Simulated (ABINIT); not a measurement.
**Run report: Mg2Ge, positron calculation (part 1 of 2)**

- system: Mg2Ge (3 atoms in the cell)
- method: Kohn-Sham DFT of a periodic cell, PBEsol, JTH PAW PBE v2.0, no spin polarisation (ABINIT 10.8.3)

The structure derives from an entry of the Crystallography Open Database.

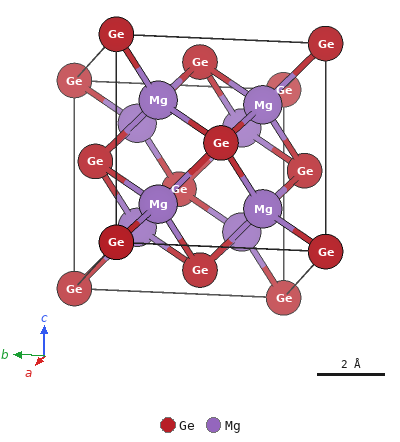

The input geometry (ball-and-stick view of the cell 4 times as large as that of the calculation, set on its symmetry axes, seen at an oblique angle).

**Input file**
```
# Datasets
ndtset 2

# Pseudopotentials
pp_dirpath "./"
pseudos "Ge.GGA_PBE-JTH.xml, Mg.GGA_PBE-JTH.xml"

# Structure
acell 3*1.0
rprim
     0.0000000000     6.0263366114     6.0263366114
     6.0263366114     0.0000000000     6.0263366114
     6.0263366114     6.0263366114     0.0000000000
ntypat 2
znucl 32 12
natom 3
typat 1 2 2
xred
            0.0            0.0            0.0
            3/4            3/4            3/4
            1/4            1/4            1/4

# Plane-wave basis
ecut 435.382180 eV
pawecutdg 32.0

# Exchange and correlation
ixc -116133

# SCF cycle
nstep 80

# Output
iomode 3
prteig 0
prtebands 0
prtwf 0

# Dataset 1: electrons
kptopt1 1
ngkpt1 5 5 5
nshiftk1 1
shiftk1 0.0 0.0 0.0
nband1 21
occopt1 3
tsmear1 0.2 eV
tolvrs1 1.0e-10
prtden1 1

# Dataset 2: positron in the electrons' density
positron2 1
ixcpositron2 31
getden2 1
kptopt2 0
nkpt2 1
kpt2 0.0 0.0 0.0
nband2 1
occopt2 2
occ2 1.0
posocc2 1.0
toldfe2 1.0e-7
nline2 10
nnsclo2 2
optforces2 0
optstress2 0
prtden2 0
```

Machine: 1 thread of Arm Neoverse V2, 24 GiB of memory available, shared host.

Run as:
```bash
abinit run.abi > log 2>&1
```

**The program's output**
```
.Version 10.8.3 of ABINIT
 DATASET    1 : space group Fm -3 m (#225); Bravais cF (face-center cubic)
================================================================================
 Values of the parameters that define the memory need for DATASET  1.
     intxc =       0    ionmov =       0      iscf =      17    lmnmax =      18
     lnmax =       6     mgfft =      32  mpssoang =       3    mqgrid =    3001
     natom =       3  nloc_mem =       2    nspden =       1   nspinor =       1
    nsppol =       1      nsym =      48    n1xccc =       1    ntypat =       2
    occopt =       3   xclevel =       2
       mpw =        1348          nfft =       32768          nkpt =          10
 PAW method is used; the additional fine FFT grid is defined by:
   mgfftf=        45    nfftf =     91125
================================================================================
================================================================================

 DATASET    2 : space group Fm -3 m (#225); Bravais cF (face-center cubic)
================================================================================
 Values of the parameters that define the memory need for DATASET  2.
     intxc =       0    ionmov =       0      iscf =      17    lmnmax =      18
     lnmax =       6     mgfft =      32  mpssoang =       3    mqgrid =    3001
     natom =       3  nloc_mem =       2    nspden =       1   nspinor =       1
    nsppol =       1      nsym =      48    n1xccc =       1    ntypat =       2
    occopt =       2   xclevel =       2
       mpw =         682          nfft =       32768          nkpt =           1
 PAW method is used; the additional fine FFT grid is defined by:
   mgfftf=        45    nfftf =     91125
================================================================================
================================================================================

--------------------------------------------------------------------------------
------------- Echo of variables that govern the present computation ------------
--------------------------------------------------------------------------------
 -outvars: echo values of preprocessed input variables --------
            acell      1.0000000000E+00  1.0000000000E+00  1.0000000000E+00 Bohr
              amu      7.26100000E+01  2.43050000E+01
             ecut      1.60000000E+01 Hartree
           getden1          0
           getden2          1
              ixc     -116133
      ixcpositron1          1
      ixcpositron2         31
           jdtset        1    2
           kptopt1          1
           kptopt2          0
         kptrlatt        5    0    0      0    5    0      0    0    5
          kptrlen1     4.26126348E+01
          kptrlen2     3.00000000E+01
            natom           3
            nband1         21
            nband2          1
           ndtset           2
            ngfft          32      32      32
          ngfftdg          45      45      45
             nkpt1         10
             nkpt2          1
            nline1          4
            nline2         10
           nnsclo1          0
           nnsclo2          2
            nstep          80
             nsym          48
           ntypat           2
           occopt1          3
           occopt2          2
        optforces1          2
        optforces2          0
        optstress1          1
        optstress2          0
        pawecutdg      3.20000000E+01 Hartree
         positron1          0
         positron2          1
           prtden1          1
           prtden2          0
        prtebands           0
           prteig           0
            prtwf           0
            rprim      0.0000000000E+00  6.0263366114E+00  6.0263366114E+00
                       6.0263366114E+00  0.0000000000E+00  6.0263366114E+00
                       6.0263366114E+00  6.0263366114E+00  0.0000000000E+00
           shiftk1     0.00000000E+00  0.00000000E+00  0.00000000E+00
           shiftk2     5.00000000E-01  5.00000000E-01  5.00000000E-01
          spgroup         225
           toldfe1     0.00000000E+00 Hartree
           toldfe2     1.00000000E-07 Hartree
           tolvrs1     1.00000000E-10
           tolvrs2     0.00000000E+00
           tsmear1     7.34986444E-03 Hartree
           tsmear2     1.00000000E-02 Hartree
            typat      1  2  2
           useylm           1
           xangst      0.0000000000E+00  0.0000000000E+00  0.0000000000E+00
                       4.7834999967E+00  4.7834999967E+00  4.7834999967E+00
                       1.5944999989E+00  1.5944999989E+00  1.5944999989E+00
            xcart      0.0000000000E+00  0.0000000000E+00  0.0000000000E+00
                       9.0395049171E+00  9.0395049171E+00  9.0395049171E+00
                       3.0131683057E+00  3.0131683057E+00  3.0131683057E+00
             xred      0.0000000000E+00  0.0000000000E+00  0.0000000000E+00
                       7.5000000000E-01  7.5000000000E-01  7.5000000000E-01
                       2.5000000000E-01  2.5000000000E-01  2.5000000000E-01
            znucl       32.00000   12.00000

================================================================================

 chkinp: Checking input parameters for consistency, jdtset=   1.

 chkinp: Checking input parameters for consistency, jdtset=   2.

================================================================================
== DATASET  1 ==================================================================

--- !DatasetInfo
iteration_state: {dtset: 1, }
dimensions: {natom: 3, nkpt: 10, mband: 21, nsppol: 1, nspinor: 1, nspden: 1, mpw: 1348, }
cutoff_energies: {ecut:  16.0, pawecutdg:  32.0, }
electrons: {nelect:   3.40000000E+01, charge:   0.00000000E+00, occopt:   3.00000000E+00, tsmear:   7.34986444E-03, }
meta: {optdriver: 0, ionmov: 0, optcell: 0, iscf: 17, paral_kgb: 0, }
...

 Real(R)+Recip(G) space primitive vectors, cartesian coordinates (Bohr,Bohr^-1):
 R(1)=  0.0000000  6.0263366  6.0263366  G(1)= -0.0829691  0.0829691  0.0829691
 R(2)=  6.0263366  0.0000000  6.0263366  G(2)=  0.0829691 -0.0829691  0.0829691
 R(3)=  6.0263366  6.0263366  0.0000000  G(3)=  0.0829691  0.0829691 -0.0829691
 Unit cell volume ucvol=  4.3771371E+02 bohr^3
 Angles (23,13,12)=  6.00000000E+01  6.00000000E+01  6.00000000E+01 degrees

 Coarse grid specifications (used for wave-functions):

 getcut: wavevector=  0.0000  0.0000  0.0000  ngfft=  32  32  32
         ecut(hartree)=     16.000   => boxcut(ratio)=   2.08524

 Fine grid specifications (used for densities):

 getcut: wavevector=  0.0000  0.0000  0.0000  ngfft=  45  45  45
         ecut(hartree)=     32.000   => boxcut(ratio)=   2.02742

--- Pseudopotential description ------------------------------------------------
- pspini: atom type   1  psp file is ./Ge.GGA_PBE-JTH.xml
 Pseudopotential format is: paw10
 basis_size (lnmax)=  6 (lmn_size= 18), orbitals=   0   0   1   1   2   2
 Spheres core radius: rc_sph= 2.30476891
 Shapefunction is SIN type: shapef(r)=[sin(pi*r/rshp)/(pi*r/rshp)]**2
 Radius for shape functions =  1.99988291
 Compensation charge density is not taken into account in XC energy/potential

- pspini: atom type   2  psp file is ./Mg.GGA_PBE-JTH.xml
 Pseudopotential format is: paw10
 basis_size (lnmax)=  4 (lmn_size=  8), orbitals=   0   0   1   1
 Spheres core radius: rc_sph= 1.90157919
 Shapefunction is SIN type: shapef(r)=[sin(pi*r/rshp)/(pi*r/rshp)]**2
 Radius for shape functions =  1.70710089
 Compensation charge density is not taken into account in XC energy/potential

   1.47774145E+03                                ecore*ucvol(ha*bohr**3)
--------------------------------------------------------------------------------

================================================================================

--- !BeginCycle
iteration_state: {dtset: 1, }
solver: {iscf: 17, nstep: 80, nline: 4, wfoptalg: 10, }
tolerances: {tolvrs: 1.00E-10, }
...

     iter   Etot(hartree)      deltaE(h)  residm     nres2
 ETOT  1  -221.30196761612    -2.213E+02 3.922E+00 1.697E+00
 ETOT  2  -222.47095241202    -1.169E+00 1.647E-02 9.216E-01
 ETOT  3  -222.46343105489     7.521E-03 4.824E-02 1.245E-01
 ETOT  4  -222.46294705516     4.840E-04 5.316E-03 3.728E-02
 ETOT  5  -222.46274246981     2.046E-04 7.547E-03 8.206E-03
 ETOT  6  -222.46273439899     8.071E-06 1.027E-03 2.595E-04
 ETOT  7  -222.46273431956     7.942E-08 4.560E-03 5.380E-05
 ETOT  8  -222.46273448986    -1.703E-07 1.129E-03 9.311E-06
 ETOT  9  -222.46273447376     1.610E-08 1.881E-04 2.470E-06
 ETOT 10  -222.46273446978     3.983E-09 2.506E-04 2.527E-08
 ETOT 11  -222.46273446953     2.430E-10 1.176E-04 2.166E-09
 ETOT 12  -222.46273446954    -7.844E-12 1.920E-04 3.629E-11

 At SCF step   12       nres2   =  3.63E-11 < tolvrs=  1.00E-10 =>converged.

 Cartesian components of stress tensor (hartree/bohr^3)
  sigma(1 1)=  3.63765273E-05  sigma(3 2)=  0.00000000E+00
  sigma(2 2)=  3.63765273E-05  sigma(3 1)=  0.00000000E+00
  sigma(3 3)=  3.63765273E-05  sigma(2 1)=  0.00000000E+00

--- !ResultsGS
iteration_state: {dtset: 1, }
comment   : Summary of ground state results
lattice_vectors:
- [  0.0000000,   6.0263366,   6.0263366, ]
- [  6.0263366,   0.0000000,   6.0263366, ]
- [  6.0263366,   6.0263366,   0.0000000, ]
lattice_lengths: [   8.52253,    8.52253,    8.52253, ]
lattice_angles: [ 60.000,  60.000,  60.000, ] # degrees, (23, 13, 12)
lattice_volume:   4.3771371E+02
convergence: {deltae: -7.844E-12, res2:  3.629E-11, residm:  1.920E-04, diffor: null, }
etotal    :  -2.22462734E+02
entropy   :   0.00000000E+00
fermie    :   2.00679941E-01
cartesian_stress_tensor: # hartree/bohr^3
- [  3.63765273E-05,   0.00000000E+00,   0.00000000E+00, ]
- [  0.00000000E+00,   3.63765273E-05,   0.00000000E+00, ]
- [  0.00000000E+00,   0.00000000E+00,   3.63765273E-05, ]
pressure_GPa:  -1.0702E+00
xred      :
- [  0.0000E+00,   0.0000E+00,   0.0000E+00, Ge]
- [  7.5000E-01,   7.5000E-01,   7.5000E-01, Mg]
- [  2.5000E-01,   2.5000E-01,   2.5000E-01, Mg]
cartesian_forces: # hartree/bohr
- [ -4.67099488E-46,   7.44688246E-30,   9.34198976E-46, ]
- [  8.37774276E-30,  -6.51602215E-30,   1.95480664E-29, ]
- [ -8.37774276E-30,  -9.30860307E-31,  -1.95480664E-29, ]
force_length_stats: {min:   7.44688246E-30, max:   2.22434714E-29, mean:   1.69927927E-29, }
...

 Integrated electronic density in atomic spheres:
 ------------------------------------------------
 Atom  Sphere_radius  Integrated_density
    1        2.30477         12.43523177
    2        1.90158          8.21475694
    3        1.90158          8.21475694

================================================================================

 ----iterations are completed or convergence reached----

 Mean square residual over all n,k,spin=   98.286E-08; max=  19.198E-05
 reduced coordinates (array xred) for    3 atoms
       0.000000000000      0.000000000000      0.000000000000
       0.750000000000      0.750000000000      0.750000000000
       0.250000000000      0.250000000000      0.250000000000
 rms dE/dt=  1.0404E-28; max dE/dt=  1.6829E-28; dE/dt below (all hartree)
    1       0.000000000000      0.000000000000      0.000000000000
    2      -0.000000000000     -0.000000000000      0.000000000000
    3       0.000000000000      0.000000000000      0.000000000000
```

Run time: the ABINIT run behind this (3 atoms in its input) took 12 s of wall time on one thread of Arm Neoverse V2. The machine was shared with other jobs, which can slow a run.
